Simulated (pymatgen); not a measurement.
# Powder pattern of VO₂

VO₂ is tetragonal, space group P4₂/mnm (No. 136). This is a computed pattern, not a measured one: kinematic X-ray intensities for Co Kα radiation (1.7903 Å) from 0° to 150°, with the atoms at rest and neutral spherical atoms. Lines under 0.5 % of the strongest are left out.

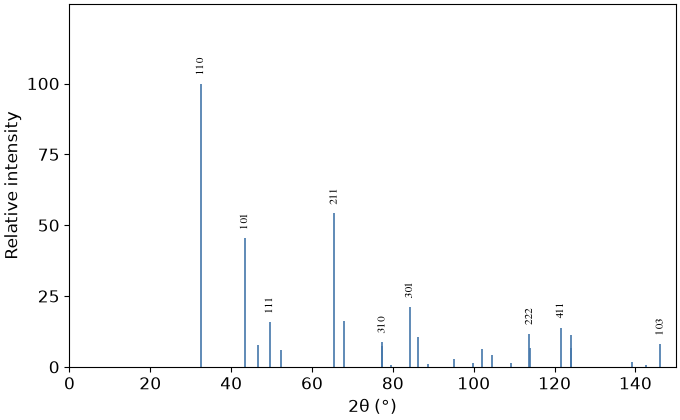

**Which spacing of lattice planes gives the strongest line?** d = λ / (2 sin θ) = 1.7903 / (2 × sin 16.230°) = 3.203 Å; the planes are (110).

**Where would the line at 65.49° stand with Cr Kα radiation (2.291 Å)?** The spacing stays at 1.655 Å, so sin θ = 2.291 / (2 × 1.655) = 0.6921 and 2θ = 87.6°.

**(110) stands at 32.45° and (002) at 77.22°. What are a and c of this tetragonal cell?** (110) gives a = d√(h² + k²) = 3.203 × 1.414 = 4.53 Å; (002) gives c = 2d = 2 × 1.435 = 2.87 Å.

The run (pymatgen, X-ray powder pattern, VO2) took 2.3 s on 1 thread of Intel Xeon 6975P-C (Granite Rapids), shared host.
